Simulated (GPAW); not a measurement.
# Bands of KF along high-symmetry lines

Carobbiite (KF), cubic, space group Fm3̄m (No. 225); a = 5.344 Å. The plot shows bands computed with PBE in GPAW (a plane-wave cutoff of 600 eV). Dots are the computed points. Zero is the top of the valence band.

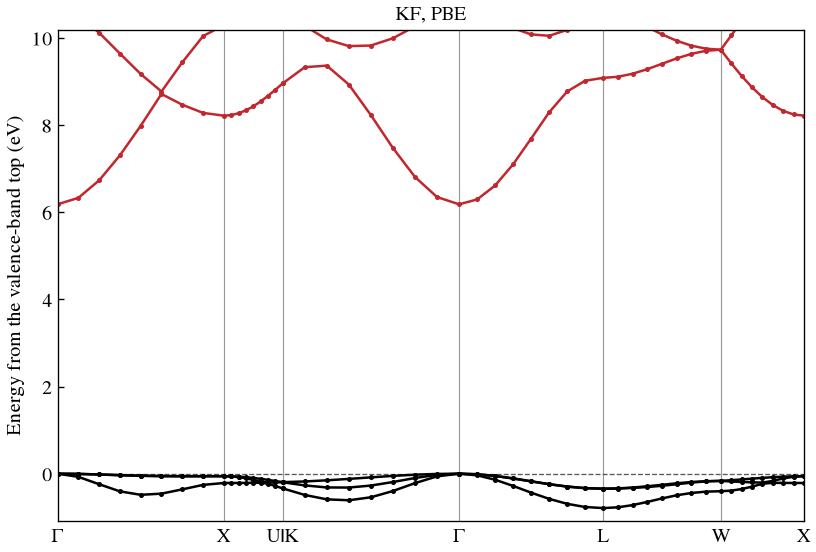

## Exercises

1. Where on the path does the valence band peak?
2. Where is the bottom of the conduction band?
3. Is the gap on this path direct, and how large is it?

## Answers

1. At Γ.
2. At Γ.
3. Direct, 6.18 eV.

PBE as a rule gives too small a gap, so the measured one is probably larger.

Measured cost of this study's runs, whether or not they are used above (GPAW, PBE, KF, 2 atoms, cutoff 600 eV), all on 4 MPI ranks of Intel Xeon Platinum 8375C at 2.90GHz (Ice Lake), shared host:

| run | k-mesh | wall time |
| --- | --- | --- |
| SCF | 8×8×8 | 8.7 s |
| bands | – | 8 s |

Each time is that of one step. Some steps read the files of earlier runs, which need not all be listed here.
